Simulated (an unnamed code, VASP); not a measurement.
# Cross-check of InSe between VASP and the unnamed code

Wanted: the spread between two codes on one cell, functional and k mesh. Valence electrons are named where the data sets of a main pair hold unlike numbers.

Program: the unnamed code. Level of theory: plane waves, with VASP 6.6.1 beside it; band structure at LDA, band structure at BLYP and band structure at PBEsol, spin-orbit coupling. Results are calculated unless marked as measured.

The database entry behind the starting cell differs from later determinations by our own check (c about 1.5 % long), so it need not match the best structure at ambient conditions.

## Step 1: The structure

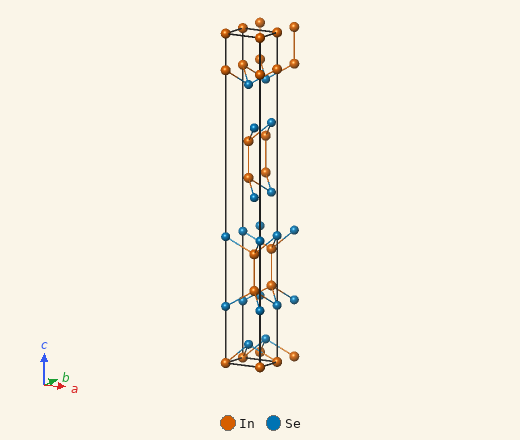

Start, viewed slightly off an axis; indium orange, selenium blue. 1×2×1 cells are drawn. This picture shows the conventional cell, with its axes. Bonds to atoms that aren't drawn are left out. Some periodic images of atoms are drawn too.

## Step 2: unnamed code: band structure, LDA

The unnamed code runs on its default PAW (the set named soft_2) files.

Levels along a path test the potential and the projectors away from the mesh points.

input.yaml reads:

```yaml
crystal:
  lattice:
    - [2.0, 1.1547005384, 8.44]
    - [-2.0, 1.1547005384, 8.44]
    - [0.0, -2.3094010768, 8.44]
  atoms:
    - { symbol: In, position: [0.0, 0.0, 0.0] }
    - { symbol: In, position: [0.1114, 0.1114, 0.1114] }
    - { symbol: Se, position: [0.6165, 0.6165, 0.6165] }
    - { symbol: Se, position: [0.8281, 0.8281, 0.8281] }
hamiltonian:
  xc: lda
  pseudopotentials: { kind: paw }
kpoints:
  mp_grid: { grid: [4, 4, 4] }
  band_path:
    path:
      - [0.0, 0.0, 0.0]
      - [0.13333, 0.0, 0.0]
      - [0.3, 0.0, 0.0]
      - [0.46667, 0.0, 0.0]
      - [0.5, 0.03583, -0.03583]
      - [0.5, 0.09554, -0.09554]
      - [0.5, 0.15526, -0.15526]
      - [0.77807, 0.5, 0.22193]
      - [0.67112, 0.5, 0.32888]
      - [0.56417, 0.5, 0.43583]
      - [0.5, 0.5, 0.5]
      - [0.46667, 0.46667, 0.46667]
      - [0.3, 0.3, 0.3]
      - [0.13333, 0.13333, 0.13333]
      - [0.0, 0.0, 0.0]
      - [0.11319, 0.0, -0.11319]
      - [0.20374, 0.0, -0.20374]
      - [0.31693, 0.0, -0.31693]
      - [0.62834, 0.37166, 0.0]
      - [0.57487, 0.42513, 0.0]
      - [0.52139, 0.47861, 0.0]
      - [0.52139, 0.52139, 0.02389]
      - [0.57487, 0.57487, 0.0836]
      - [0.62834, 0.62834, 0.14332]
      - [0.64973, 0.64973, 0.20054]
      - [0.59626, 0.59626, 0.30749]
      - [0.54278, 0.54278, 0.41444]
      - [0.5, 0.0, 0.0]
      - [0.60695, 0.11319, 0.11319]
      - [0.7139, 0.22638, 0.22638]
      - [0.82085, 0.33957, 0.33957]
    npoints: 1
scf:
  occupations: { method: gaussian, width: 0.02 }
  n_extra_bands: 8
output:
  forces: true
  stress: true
  eigenvalues: true
```

On the command line:

```
$ dft run input.yaml --threads 2 --pin off --max-ram 4608MiB --backend cpu --events-out ev --progress --plain --runs-dir out
```

Numbers of over 12 decimals in the logs are rounded to 6 here.

The program printed:

```text
basis.fft_grid_basis auto: the FFT boxes are laid along the combinations [[1, 0, -1], [0, 1, -1], [0, 0, 1]] of the cell's own vectors, 4.000, 4.000 and 8.750 Å long. The dense box has 27×27×60 points. Along the cell's own vectors, as sized, it would have 60×60×60, 4.94 times as many. Of the 6 symmetry operations that the crystal satisfies within crystal.symmetry.tolerance (time reversal apart; of a slab, those that  [...]
scf.n_extra_bands = 8 over 29 filled bands (N_el = 58.0): the run solves 37 bands
Engine: dft, aarch64-unknown-linux-gnu
Pseudopotentials: kind: paw
Pseudopotential: In, paw, valence charge 13, recommended cutoff 420 eV (normal), In.paw
Pseudopotential: Se, paw, valence charge 16, recommended cutoff 420 eV (normal), Se.paw
Functional definition: SPW92
  exchange = slater_x
  correlation = pw_c
Crystal: 4 atoms, lattice volume = 116.948 Å³
Basis set: ecut = 420 eV, 2309 PW (Γ), FFT grids on a1−a3, a2−a3, a3
Bands: 37, of which v1, the nominal top of the filled ones, is band 29 counted from 1 (28 counted from 0)
Symmetry: 6 space group operations
Space group: R3m (ITA 160), of the structure as read, at distance tolerance 4.9e-5 Å
k-points: 13 of 64 (time reversal used)
Non-local potential: In, projectors of the file, l = 0: 2, l = 1: 2, l = 2: 2, l = 3: 2
Non-local potential: Se, projectors of the file, l = 0: 2, l = 1: 2, l = 2: 3, l = 3: 1
PAW form: soft (Blöchl's): semilocal exchange-correlation on the pseudo side does not see the compensation charge
PAW frozen core: In, regenerated for the run's functional, and the local potential with it (the file was generated under x = pbe(κ = 0.804, μ = 0.219515), c = pbe(β = 0.066725))
PAW frozen core: Se, regenerated for the run's functional, and the local potential with it (the file was generated under x = pbe(κ = 0.804, μ = 0.219515), c = pbe(β = 0.066725))
PAW one-centre angular grid: In, 590 points (default); XC on 64 Gauss nodes
PAW one-centre angular grid: Se, 590 points (default); XC on 64 Gauss nodes
Initial density: superposition of atomic densities (neutral atoms: chi_scale 0, normalization atom), corrected by the library's trained network
Initial wavefunctions: pseudopotential atomic-orbital guess
Functional: x = slater, c = lda
SCF iter   1: F=—  HF=-21682.652522 eV  |F-HF|=—  |Δ(HF+E_count)|=         —  Δρ=6.47e-3  dr2=4.56e-2  ethr=1.77e-3  ⟨swp⟩=6.9  Hψ=2137  notcnv=0
preconditioner: auto → Resta (q_TF=auto, 2.427 Å⁻¹)  ε∞=3.1  [insulator: Δε(μ)=0.198 eV  Ē_g=14.597 eV  σ=0.020 eV  W_gap=1.00  n_scr=30 (ndim 8)  ℏωp=21.2 eV  f_vac=0.086  D(μ)=0.00/eV (n_scr^D=0)  ε∞_Penn≈3.1]
SCF iter   2: F=—  HF=-21682.640732 eV  |F-HF|=—  |Δ(HF+E_count)|=   1.18e-2  Δρ=2.66e-3  dr2=4.28e-3  ethr=7.86e-5  ⟨swp⟩=4.0  Hψ=925  notcnv=0  defer=32
SCF iter   3: F=—  HF=-21682.639823 eV  |F-HF|=—  |Δ(HF+E_count)|=   9.09e-4  Δρ=8.55e-4  dr2=7.07e-4  ethr=7.38e-6  ⟨swp⟩=2.0  Hψ=739  notcnv=0  defer=32
SCF iter   4: F=—  HF=-21682.639719 eV  |F-HF|=—  |Δ(HF+E_count)|=   1.04e-4  Δρ=2.49e-4  dr2=6.29e-5  ethr=1.22e-6  ⟨swp⟩=1.8  Hψ=480  notcnv=0  defer=32
SCF iter   5: F=—  HF=-21682.639720 eV  |F-HF|=—  |Δ(HF+E_count)|=   1.06e-6  Δρ=4.15e-5  dr2=2.05e-6  ethr=1.08e-7  ⟨swp⟩=2.2  Hψ=552  notcnv=0  defer=32
SCF iter   6: F=-21682.639721 eV  HF=-21682.639721 eV  |F-HF|=2.53e-9  |Δ(HF+E_count)|=   7.37e-7  Δρ=7.68e-6  dr2=9.99e-8  ethr=1.72e-10  ⟨swp⟩=8.1  Hψ=2340  notcnv=0
SCF 1 converged in 6 iterations: F = -21682.639721 eV  dr2 = 9.99e-8
  greatest PAW one-centre occupation: 1.000 electrons in one spin orbital (limit 2), on the Se atom at site 3 (counted from 0), in its partial waves of l = 2
NSCF: frozen V_eff on 31 k-points
SCF converged after 6 iterations
Free energy (F): -21682.639721 eV
Harris-Foulkes:  -21682.639721 eV  (|F-HF|=2.53e-9)
Internal energy: -21682.639721 eV  (E = F + TS)
E sigma→0 (E₀):  -21682.639721 eV
Fermi energy:    7.081362 eV
--- Per-component energies (eV) ---
  E_band       = -933.749840
  E_kinetic    = 725.536739
  E_local      = -7941.999040  (includes V_loc(G=0)·N_el)
  E_nonlocal   = -437.823448
  E_hartree    = 3649.616022
  E_xc         = -633.509327
  E_vxc        = -398.253085  (∫ρ·V_xc dr)
  E_paw        = -11685.259463  (= ΣΔE_a)
  E_vpaw       = -180.459518  (= ΣTr[D̂ρ^β])
  E_aug_tail   = -0.001186  (compensation charges beyond the density's cutoff)
  E_ewald      = -5364.203816
  E_core_change = 5.003797  (= ΣΔE_core)
  E_smearing   = -0.000000  (= −TS)
  E_closure    = 0.000000  (closes the sum)
  Σ components = -21682.639721   (vs F -21682.639721, Δ=0.00e0)
--- Forces (eV/Å), atoms counted from 1 ---
  atom   1  In     0.00000000    -0.00000000     0.20773522
  atom   2  In     0.00000000     0.00000000    -0.22327956
  atom   3  Se     0.00000000    -0.00000000     0.07122176
  atom   4  Se     0.00000000    -0.00000000    -0.05567911
  max |Σ_I F_I| component: 1.69e-6 eV/Å
--- Stress (GPa, compression-positive) ---
       -0.692233       0.000000      -0.000000
        0.000000      -0.692233       0.000000
       -0.000000       0.000000      -2.404365
  P = ⅓ Tr σ = -1.2629 GPa (-12.629 kbar)
--- Band table (eV; the first three rows and the last of 13) ---
  k-point 0: bands = [... 25 lower, 5.6891, 5.6891, 5.7819, 5.7819, 8.5324, 8.8862, 11.2803, 11.2803, ... 4 higher]
  k-point 1: bands = [... 25 lower, 4.9273, 5.0890, 5.2274, 5.9494, 8.8606, 9.0449, 10.8989, 11.0953, ... 4 higher]
  k-point 2: bands = [... 25 lower, 4.5632, 4.6394, 4.7408, 5.2771, 8.0634, 8.8100, 10.4909, 10.8560, ... 4 higher]
  k-point 12: bands = [... 25 lower, 5.6189, 5.8589, 5.8589, 6.9762, 7.1865, 8.9603, 11.1955, 11.1955, ... 4 higher]
```

Wall time 9.7 s (2 threads of Arm Neoverse N1, shared host); peak memory 0.34 GiB.

## Step 3: VASP: band structure, LDA

The same cell, functional (in two slightly different forms), mesh and smearing now go to VASP, with its own data sets.

Lines of VASP's logs that name or quote its potential files are left out.

INCAR reads:

```
SYSTEM = InSe
PREC = Accurate
ENCUT = 400
EDIFF = 1E-06
NELM = 100
ISMEAR = 0
SIGMA = 0.02
LREAL = .FALSE.
ALGO = Normal
GGA = CA
NBANDS = 33
LORBIT = 11
LWAVE = .FALSE.
LCHARG = .FALSE.
KPAR = 8
```

POSCAR reads:

```
InSe
1.0
    2.0000000000      1.1547005384      8.4400000000
   -2.0000000000      1.1547005384      8.4400000000
    0.0000000000     -2.3094010768      8.4400000000
In Se
2 2
Direct
    0.0000000000      0.0000000000      0.0000000000
    0.1114000000      0.1114000000      0.1114000000
    0.6165000000      0.6165000000      0.6165000000
    0.8281000000      0.8281000000      0.8281000000
```

KPOINTS reads:

```
Automatic mesh
0
Gamma
4 4 4
0 0 0
```

KPOINTS_OPT reads:

```
Line mode
16
Line-mode
Reciprocal
  0.00000000   0.00000000   0.00000000 GAMMA
  0.50000000   0.00000000   0.00000000 L

  0.50000000   0.00000000   0.00000000 L
  0.50000000   0.17914517  -0.17914517 B1

  0.82085483   0.50000000   0.17914517 B
  0.50000000   0.50000000   0.50000000 Z

  0.50000000   0.50000000   0.50000000 Z
  0.00000000   0.00000000   0.00000000 GAMMA

  0.00000000   0.00000000   0.00000000 GAMMA
  0.33957259   0.00000000  -0.33957259 X

  0.66042741   0.33957259   0.00000000 Q
  0.50000000   0.50000000   0.00000000 F

  0.50000000   0.50000000   0.00000000 F
  0.66042741   0.66042741   0.17914517 P1

  0.66042741   0.66042741   0.17914517 P1
  0.50000000   0.50000000   0.50000000 Z

  0.50000000   0.00000000   0.00000000 L
  0.82085483   0.33957259   0.33957259 P
```

PAW data sets: In_d and Se (PBE family, release 64).

On the command line:

```
$ mpirun -np 8 vasp_std
```

The program printed:

```text
[banner, memory and clock lines left out]
running    8 mpi-ranks, on    1 nodes
 distrk:  each k-point on    1 cores,    8 groups
 distr:  one band on    1 cores,    1 groups

 POSCAR found type information on POSCAR InSe
 POSCAR found :  2 types and       4 ions
|                                                                             |
|           W    W    AA    RRRRR   N    N  II  N    N   GGGG   !!!           |
|           W    W   A  A   R    R  NN   N  II  NN   N  G    G  !!!           |
|           W    W  A    A  R    R  N N  N  II  N N  N  G       !!!           |
|           W WW W  AAAAAA  RRRRR   N  N N  II  N  N N  G  GGG   !            |
|           WW  WW  A    A  R   R   N   NN  II  N   NN  G    G                |
|           W    W  A    A  R    R  N    N  II  N    N   GGGG   !!!           |
|                                                                             |
|     For optimal performance we recommend to set                             |
|       NCORE = 2 up to number-of-cores-per-socket                            |
|     NCORE specifies how many cores store one orbital (NPAR=cpu/NCORE).      |
|     This setting can greatly improve the performance of VASP for DFT.       |
|     The default, NCORE=1 might be grossly inefficient on modern             |
|     multi-core architectures or massively parallel machines. Do your        |
|     Unfortunately you need to use the default for GW and RPA                |
|     calculations (for HF NCORE is supported but not extensively tested      |
|     yet).                                                                   |
|                                                                             |

|                                                                             |
|               ----> ADVICE to this user running VASP <----                  |
|                                                                             |
|     You enforced a specific xc type in the INCAR file but a different       |
|     [... a line on the potential file left out ...]
|     I HOPE YOU KNOW WHAT YOU ARE DOING!                                     |
|                                                                             |

 LDA part: xc-table for (Slater(with rela. corr.)+CA(PZ))
 , standard interpolation
 POSCAR, INCAR and KPOINTS ok, starting setup
 FFT: planning ... GRIDC
 FFT: planning ... GRID_SOFT
 FFT: planning ... GRID
 WAVECAR not read
 entering main loop
       N       E                     dE             d eps       ncg     rms          rms(c)
DAV:   1     0.317625993265E+03    0.31763E+03   -0.14182E+04   866   0.105E+03
DAV:   2     0.204669821183E+02   -0.29716E+03   -0.28197E+03   882   0.306E+02
DAV:   3    -0.155877686788E+02   -0.36055E+02   -0.35467E+02  1046   0.117E+02
DAV:   4    -0.171664562520E+02   -0.15787E+01   -0.15746E+01  1036   0.257E+01
DAV:   5    -0.172423514481E+02   -0.75895E-01   -0.75883E-01  1340   0.523E+00    0.676E+00
DAV:   6    -0.167109843441E+02    0.53137E+00   -0.79835E-01  1251   0.148E+01    0.397E+00
DAV:   7    -0.166652190498E+02    0.45765E-01   -0.30564E-01  1196   0.393E+00    0.109E+00
DAV:   8    -0.166600757699E+02    0.51433E-02   -0.28872E-02  1323   0.154E+00    0.700E-01
DAV:   9    -0.166588729995E+02    0.12028E-02   -0.46769E-03  1115   0.410E-01    0.143E-01
DAV:  10    -0.166588924422E+02   -0.19443E-04   -0.25346E-04  1196   0.120E-01    0.751E-02
DAV:  11    -0.166589082730E+02   -0.15831E-04   -0.37247E-05  1140   0.517E-02    0.272E-02
DAV:  12    -0.166589052241E+02    0.30490E-05   -0.65157E-06  1171   0.241E-02    0.104E-02
DAV:  13    -0.166589054478E+02   -0.22371E-06   -0.17390E-06   801   0.744E-03
   1 F= -.16658905E+02 E0= -.16658905E+02  d E =-.495290E-14
 Start KPOINTS_OPT (optional k-point list driver)
k-point batch [1-13\144]
       N       E                     dE             ncg
DAV:   1     0.134673924335E+04   -0.36656E+04      866
DAV:   2    -0.254809998729E+04   -0.38948E+04      890
DAV:   3    -0.303835269204E+04   -0.49025E+03     1059
DAV:   4    -0.306002126429E+04   -0.21669E+02     1012
DAV:   5    -0.306101548698E+04   -0.99422E+00     1332
DAV:   6    -0.306102930121E+04   -0.13814E-01     1092
DAV:   7    -0.306102992563E+04   -0.62442E-03     1283
DAV:   8    -0.306102994083E+04   -0.15200E-04     1092
DAV:   9    -0.306102994120E+04   -0.37630E-06      707
[...]
k-point batch [144-144\144]
       N       E                     dE             ncg
DAV:   1     0.122804745435E+05   -0.92050E+03       66
DAV:   2     0.119945723697E+05   -0.28590E+03       74
DAV:   3     0.119582751714E+05   -0.36297E+02       83
DAV:   4     0.119566399350E+05   -0.16352E+01       76
DAV:   5     0.119565551941E+05   -0.84741E-01      116
DAV:   6     0.119565546154E+05   -0.57871E-03       76
DAV:   7     0.119565545826E+05   -0.32808E-04      100
DAV:   8     0.119565545818E+05   -0.79035E-06       68
```

OUTCAR, selected parts (step 3):

```text
ion  position               nearest neighbor table
   1  0.000  0.000  0.000-   3 2.64   3 2.64   3 2.64   2 2.82
   2  0.111  0.111  0.111-   4 2.63   4 2.63   4 2.63   1 2.82
   3  0.617  0.617  0.617-   1 2.64   1 2.64   1 2.64
   4  0.828  0.828  0.828-   2 2.63   2 2.63   2 2.63

  LATTYP: Found a trigonal (rhomboedric) cell.
 ALAT       =     8.7502533297
 COS(alpha) =     0.8955162542

 Subroutine GETGRP returns: Found  6 space group operations
 (whereof  6 operations were pure point group operations)

The static configuration has the point symmetry C_3v.

 Found     13 irreducible k-points:

   k-points           NKPTS =     13   k-points in BZ     NKDIM =     13   number of bands    NBANDS=     33

   dimension x,y,z NGX =    60 NGY =   60 NGZ =   60
   dimension x,y,z NGXF=   120 NGYF=  120 NGZF=  120

   ENCUT  =  400.0 eV  29.40 Ry    5.42 a.u.  14.27 14.27 14.27*2*pi/ulx,y,z

   NELECT =      38.0000    total number of electrons

 k-points in reciprocal lattice and weights: Automatic mesh
   0.00000000  0.00000000  0.00000000       0.016
   0.25000000 -0.00000000  0.00000000       0.094
   0.50000000 -0.00000000  0.00000000       0.047
   0.25000000  0.25000000  0.00000000       0.094
   0.50000000  0.25000000  0.00000000       0.188
  -0.25000000  0.25000000  0.00000000       0.094
   0.50000000  0.50000000  0.00000000       0.047
   0.25000000  0.25000000  0.25000000       0.031
   0.50000000  0.25000000  0.25000000       0.094
  -0.25000000  0.25000000  0.25000000       0.094
   0.50000000  0.50000000  0.25000000       0.094
  -0.25000000  0.50000000  0.25000000       0.094
   0.50000000  0.50000000  0.50000000       0.016

 average (electrostatic) potential at core
       1 -97.0431       2 -97.0431       3 -53.9911       4 -53.9902

 E-fermi :   3.9270

 k-point     1 :       0.0000    0.0000    0.0000
  band No.  band energies     occupation
    ...
     15       2.2397      2.00000
     16       2.5293      2.00000
     17       2.5293      2.00000
     18       2.6218      2.00000
     19       2.6218      2.00000
     20       5.3820      0.00000
     21       5.7364      0.00000
     22       8.1133      0.00000
     23       8.1133      0.00000
     24       8.8768      0.00000
    ...

 k-point     2 :       0.2500   -0.0000    0.0000
  band No.  band energies     occupation
    ...
     15       0.2903      2.00000
     16       1.7691      2.00000
     17       1.9259      2.00000
     18       2.0640      2.00000
     19       2.7954      2.00000
     20       5.7071      0.00000
     21       5.8980      0.00000
     22       7.7302      0.00000
     23       7.9399      0.00000
     24       8.5016      0.00000
    ...

 k-point     3 :       0.5000   -0.0000    0.0000
  band No.  band energies     occupation
    ...
     15       0.3203      2.00000
     16       1.4074      2.00000
     17       1.4743      2.00000
     18       1.5749      2.00000
     19       2.1236      2.00000
     20       4.9056      0.00000
     21       5.6614      0.00000
     22       7.3270      0.00000
     23       7.6899      0.00000
     24       8.5605      0.00000
    ...

  Total       -0.3520280     -0.3520280     -1.6229381     -0.0000000      0.0000000      0.0000000
  in kB       -4.8227498     -4.8227498    -22.2340964     -0.0000000      0.0000000      0.0000000
  external PRESSURE =     -10.6265320 kB  Pullay stress =       0.0000000 kB

  energy-cutoff  :      400.00
  volume of cell :      116.95
      direct lattice vectors                 reciprocal lattice vectors
     2.000000000  1.154700538  8.440000000     0.250000000  0.144337567  0.039494471
    -2.000000000  1.154700538  8.440000000    -0.250000000  0.144337567  0.039494471
     0.000000000 -2.309401077  8.440000000     0.000000000 -0.288675135  0.039494471

 POSITION                                       TOTAL-FORCE (eV/Angst)
 -----------------------------------------------------------------------------------
      0.00000      0.00000      0.00000         0.000000     -0.000000      0.239810
      0.00000      0.00000      2.82065         0.000000      0.000000     -0.255521
      0.00000      0.00000     15.60978         0.000000     -0.000000      0.026742
      0.00000      0.00000     20.96749         0.000000     -0.000000     -0.011031
 -----------------------------------------------------------------------------------
    total drift:                                0.000000     -0.000000     -0.000320

  FREE ENERGIE OF THE ION-ELECTRON SYSTEM (eV)
  ---------------------------------------------------
  free  energy   TOTEN  =       -16.6589054478 eV

  energy  without entropy=      -16.6589054478  energy(sigma->0) =      -16.65890545

 total charge
# of ion       s       p       d       tot
------------------------------------------
    1        0.865   0.681   9.890  11.436
    2        0.865   0.682   9.890  11.438
    3        1.478   2.325   0.023   3.826
    4        1.477   2.326   0.024   3.827
--------------------------------------------------
tot          4.686   6.014  19.827  30.527

[... 3 further parts left out ...]
```

Spin-orbit coupling is off here; with elements this heavy it splits and shifts levels by tenths of an eV or more. The PAW data sets were made with PBE, though LDA sets exist; pressures can shift by 1 GPa and more with it.

[end of part 1 of 3]

[Lines on the potential files, build, host, timing and source positions are cut from VASP's logs without a mark.]

[Logs are printed without paths, hosts, clocks, repeated set-up lines and the standing remarks that a program may print on its own settings, such as how far it seeks lower states.]

[Hosts, paths, dates, database ids (printed as entryN), source tags and the programs' standing remarks are cut or masked in the printed files.]
